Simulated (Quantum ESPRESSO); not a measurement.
# FePt3 (Isoferroplatinum): cost and accuracy of the k mesh, part 2 of 2

Two starts of FePt3 (Isoferroplatinum) are run at each rung of the k mesh.

Quantum ESPRESSO 7.5; LDA; plane waves with GBRV 1.5 LDA potentials, no spin-orbit coupling (settings of the first rung).

So far, largest spin moment in the atom's sphere (μB): step 2 (rung 1, start ferro +) 2.92; step 3 (rung 1, start antiferro q=(0,1/2,1/2) +-) 3.13; step 4 (rung 2, start ferro +) 3.2; step 5 (rung 2, start antiferro q=(0,1/2,1/2) +-) 3.23; step 6 (rung 3, start ferro +) 3.16.

### 7. Rung 3, start antiferro q=(0,1/2,1/2) +-

Input file pw.in:

```
&CONTROL
  calculation = 'scf'
  prefix = 'pwscf'
  outdir = './tmp'
  pseudo_dir = './pseudo'
  disk_io = 'nowf'
/
&SYSTEM
  ibrav = 0
  celldm(1) = 8
  nat = 8
  ntyp = 3
  ecutwfc = 40
  ecutrho = 280
  nbnd = 79
  occupations = 'smearing'
  smearing = 'fd'
  degauss = 0.00999582
  nspin = 2
  starting_magnetization(1) = 0.175
  starting_magnetization(2) = -0.175
  starting_magnetization(3) = 0
/
&ELECTRONS
  conv_thr = 1.6d-08
  electron_maxstep = 150
  mixing_beta = 0.3
/
ATOMIC_SPECIES
Fe1    55.8450 fe_lda_v1.5.uspp.F.UPF
Fe2    55.8450 fe_lda_v1.5.uspp.F.UPF
Pt    195.0840 pt_lda_v1.4.uspp.F.UPF
CELL_PARAMETERS alat
   0.9127377181942    0.0000000000000    0.0000000000000
   0.0000000000000    1.8254754363885    0.0000000000000
   0.0000000000000    0.9127377181942    0.9127377181942
ATOMIC_POSITIONS crystal
Fe1     0.0000000000    0.0000000000    0.0000000000
Fe2     0.0000000000    0.5000000000    0.0000000000
Pt      0.0000000000    0.0000000000    0.5000000000
Pt      0.0000000000    0.5000000000    0.5000000000
Pt      0.5000000000    0.7500000000    0.5000000000
Pt      0.5000000000    0.2500000000    0.5000000000
Pt      0.5000000000    0.2500000000    0.0000000000
Pt      0.5000000000    0.7500000000    0.0000000000
K_POINTS automatic
6 3 6 0 0 0
```

On the command line:

```sh
$ OMP_NUM_THREADS=1 mpirun -n 2 pw.x -nk 2 -in pw.in > pw.out
```

The log of the run:

```text
     [... lines left out ...]
Program PWSCF v.7.5 starts
     [... lines left out ...]
     number of atoms/cell      =            8
     [... lines left out ...]
     number of electrons       =       128.00
     number of Kohn-Sham states=           79
     kinetic-energy cutoff     =      40.0000  Ry
     charge density cutoff     =     280.0000  Ry
     scf convergence threshold =      1.6E-08
     [... lines left out ...]
     16 Sym. Ops., with inversion, found
     [... lines left out ...]
     number of k points=    24  Fermi-Dirac smearing, width (Ry)=  0.0100
     [... lines left out ...]
     iteration # 18     ecut=    40.00 Ry     beta= 0.30
     [... lines left out ...]
     Magnetic moment per site  (integrated on atomic sphere of radius R)
     atom   1 (R=0.266)  charge= 14.7823  magn=  3.1673
     atom   2 (R=0.266)  charge= 14.7823  magn= -3.1673
     atom   3 (R=0.266)  charge= 13.9701  magn=  0.0000
     atom   4 (R=0.266)  charge= 13.9701  magn=  0.0000
     atom   5 (R=0.266)  charge= 13.9651  magn=  0.0000
     atom   6 (R=0.266)  charge= 13.9651  magn=  0.0000
     atom   7 (R=0.266)  charge= 13.9651  magn=  0.0000
     atom   8 (R=0.266)  charge= 13.9651  magn=  0.0000
     [... lines left out ...]
     the Fermi energy is    21.1523 ev
!    total energy              =   -1765.55448432 Ry
     estimated scf accuracy    <          7.7E-09 Ry
     smearing contrib. (-TS)   =      -0.03505381 Ry
     [... lines left out ...]
     total magnetization       =     0.00 Bohr mag/cell
     absolute magnetization    =     6.83 Bohr mag/cell
     convergence has been achieved in  18 iterations
```

It took 4.4 min on 2 MPI ranks of Arm Neoverse V1, shared host; peak memory 0.59 GiB.

Read from the output:

```
magnetization  : 0 μB
final state    : antiferromagnetic
largest moment : 3.167 μB
```

### 8. Rung 5, start ferro +

Input file pw.in:

```
&CONTROL
  calculation = 'scf'
  prefix = 'pwscf'
  outdir = './tmp'
  pseudo_dir = './pseudo'
  disk_io = 'nowf'
/
&SYSTEM
  ibrav = 0
  celldm(1) = 8
  nat = 4
  ntyp = 2
  ecutwfc = 40
  ecutrho = 280
  nbnd = 43
  occupations = 'smearing'
  smearing = 'fd'
  degauss = 0.00999582
  nspin = 2
  starting_magnetization(1) = 0.175
  starting_magnetization(2) = 0
/
&ELECTRONS
  conv_thr = 8d-09
  electron_maxstep = 150
  mixing_beta = 0.3
/
ATOMIC_SPECIES
Fe     55.8450 fe_lda_v1.5.uspp.F.UPF
Pt    195.0840 pt_lda_v1.4.uspp.F.UPF
CELL_PARAMETERS alat
   0.9127377181942    0.0000000000000    0.0000000000000
   0.0000000000000    0.9127377181942    0.0000000000000
   0.0000000000000    0.0000000000000    0.9127377181942
ATOMIC_POSITIONS crystal
Fe      0.0000000000    0.0000000000    0.0000000000
Pt      0.0000000000    0.5000000000    0.5000000000
Pt      0.5000000000    0.0000000000    0.5000000000
Pt      0.5000000000    0.5000000000    0.0000000000
K_POINTS automatic
10 10 10 0 0 0
```

The log of the run:

```text
     [... lines left out ...]
Program PWSCF v.7.5 starts
     [... lines left out ...]
     number of atoms/cell      =            4
     [... lines left out ...]
     number of electrons       =        64.00
     number of Kohn-Sham states=           43
     kinetic-energy cutoff     =      40.0000  Ry
     charge density cutoff     =     280.0000  Ry
     scf convergence threshold =      8.0E-09
     [... lines left out ...]
     48 Sym. Ops., with inversion, found
     [... lines left out ...]
     number of k points=    56  Fermi-Dirac smearing, width (Ry)=  0.0100
     [... lines left out ...]
     iteration # 16     ecut=    40.00 Ry     beta= 0.30
     [... lines left out ...]
     Magnetic moment per site  (integrated on atomic sphere of radius R)
     atom   1 (R=0.266)  charge= 14.7844  magn=  3.1374
     atom   2 (R=0.266)  charge= 13.9689  magn=  0.2980
     atom   3 (R=0.266)  charge= 13.9689  magn=  0.2980
     atom   4 (R=0.266)  charge= 13.9689  magn=  0.2980
     [... lines left out ...]
     the Fermi energy is    21.1786 ev
!    total energy              =    -882.77290708 Ry
     estimated scf accuracy    <          6.7E-09 Ry
     smearing contrib. (-TS)   =      -0.01919621 Ry
     [... lines left out ...]
     total magnetization       =     4.02 Bohr mag/cell
     absolute magnetization    =     4.14 Bohr mag/cell
     convergence has been achieved in  16 iterations
```

The job ended after 94 s (2 MPI ranks; peak memory 0.35 GiB; 3.1 min of CPU time).

This step gave:

- magnetization: 4.016 μB
- final state: ferromagnetic
- largest moment: 3.137 μB

### 9. Rung 5, start antiferro q=(0,1/2,1/2) +-

Input file pw.in:

```
&CONTROL
  calculation = 'scf'
  prefix = 'pwscf'
  outdir = './tmp'
  pseudo_dir = './pseudo'
  disk_io = 'nowf'
/
&SYSTEM
  ibrav = 0
  celldm(1) = 8
  nat = 8
  ntyp = 3
  ecutwfc = 40
  ecutrho = 280
  nbnd = 79
  occupations = 'smearing'
  smearing = 'fd'
  degauss = 0.00999582
  nspin = 2
  starting_magnetization(1) = 0.175
  starting_magnetization(2) = -0.175
  starting_magnetization(3) = 0
/
&ELECTRONS
  conv_thr = 1.6d-08
  electron_maxstep = 150
  mixing_beta = 0.3
/
ATOMIC_SPECIES
Fe1    55.8450 fe_lda_v1.5.uspp.F.UPF
Fe2    55.8450 fe_lda_v1.5.uspp.F.UPF
Pt    195.0840 pt_lda_v1.4.uspp.F.UPF
CELL_PARAMETERS alat
   0.9127377181942    0.0000000000000    0.0000000000000
   0.0000000000000    1.8254754363885    0.0000000000000
   0.0000000000000    0.9127377181942    0.9127377181942
ATOMIC_POSITIONS crystal
Fe1     0.0000000000    0.0000000000    0.0000000000
Fe2     0.0000000000    0.5000000000    0.0000000000
Pt      0.0000000000    0.0000000000    0.5000000000
Pt      0.0000000000    0.5000000000    0.5000000000
Pt      0.5000000000    0.7500000000    0.5000000000
Pt      0.5000000000    0.2500000000    0.5000000000
Pt      0.5000000000    0.2500000000    0.0000000000
Pt      0.5000000000    0.7500000000    0.0000000000
K_POINTS automatic
10 5 10 0 0 0
```

The log of the run:

```text
     [... lines left out ...]
Program PWSCF v.7.5 starts
     [... lines left out ...]
     number of atoms/cell      =            8
     [... lines left out ...]
     number of electrons       =       128.00
     number of Kohn-Sham states=           79
     kinetic-energy cutoff     =      40.0000  Ry
     charge density cutoff     =     280.0000  Ry
     scf convergence threshold =      1.6E-08
     [... lines left out ...]
     16 Sym. Ops., with inversion, found
     [... lines left out ...]
     number of k points=    72  Fermi-Dirac smearing, width (Ry)=  0.0100
     [... lines left out ...]
     iteration # 19     ecut=    40.00 Ry     beta= 0.30
     [... lines left out ...]
     Magnetic moment per site  (integrated on atomic sphere of radius R)
     atom   1 (R=0.266)  charge= 14.7828  magn=  3.1638
     atom   2 (R=0.266)  charge= 14.7827  magn= -3.1637
     atom   3 (R=0.266)  charge= 13.9697  magn=  0.0000
     atom   4 (R=0.266)  charge= 13.9697  magn=  0.0000
     atom   5 (R=0.266)  charge= 13.9647  magn=  0.0000
     atom   6 (R=0.266)  charge= 13.9647  magn=  0.0000
     atom   7 (R=0.266)  charge= 13.9647  magn=  0.0000
     atom   8 (R=0.266)  charge= 13.9647  magn=  0.0000
     [... lines left out ...]
     the Fermi energy is    21.1500 ev
!    total energy              =   -1765.55671911 Ry
     estimated scf accuracy    <       0.00000002 Ry
     smearing contrib. (-TS)   =      -0.03291417 Ry
     [... lines left out ...]
     total magnetization       =     0.00 Bohr mag/cell
     absolute magnetization    =     6.82 Bohr mag/cell
     convergence has been achieved in  19 iterations
```

The job ended after 13 min (2 MPI ranks; peak memory 0.96 GiB; 27 min of CPU time).

Numbers from this step:

```
magnetization  : 0 μB
final state    : antiferromagnetic
largest moment : 3.164 μB
```

### 10. The rungs together

Ladder, by row:

```csv
rung,mesh,state from the first start,state from the second start,second less first (meV a seeded atom),"moment, first (μB)","moment, second (μB)",CPU time (s)
1,2x2x2,ferromagnetic,antiferromagnetic,-297,2.917,3.129,170.6
2,4x4x4,ferromagnetic,antiferromagnetic,-45.05,3.2,3.229,342.3
3,6x6x6,ferromagnetic,antiferromagnetic,-82.63,3.156,3.167,615.8
5,10x10x10,ferromagnetic,antiferromagnetic,-74.18,3.137,3.164,1788
```

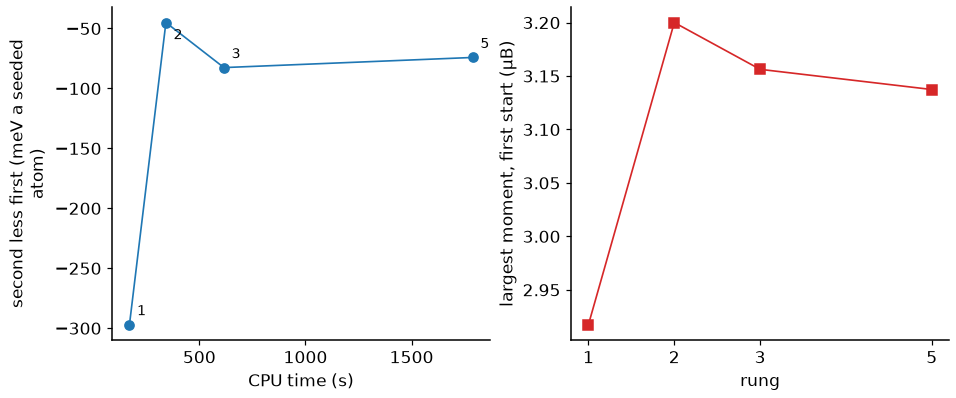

Result against cost, rungs numbered as in the table, and the moment by rung.

### 11. Summary of results

* range of the largest moment, first start: 2.92 to 3.20 μB; second start 3.13 to 3.23 μB
* range of CPU time: 2.8 min to 30 min
* range of the energy difference: -297 to -45.0 meV a seeded atom

What this shows: Only the last rung can serve as the reference, and the rung before it still differs from it in state, moments or energy, so convergence is not shown. Energies are free energies at an electronic temperature of 1580 K, which lowers moments and differences where the moments are itinerant.

[Logs and program files are shortened in this print: banners, set-up blocks, solver, clock and traceback lines can be left out without a mark of their own.]

[Logs are printed without paths, hosts, clocks, repeated set-up lines and the standing remarks that a program may print on its own settings, such as how far it seeks lower states.]

[Hosts, paths, dates, database ids (printed as entryN), source tags and the programs' standing remarks are cut or masked in the printed files.]

[Where a cell is said to come from a database of computed structures, the database is the Materials Project.]
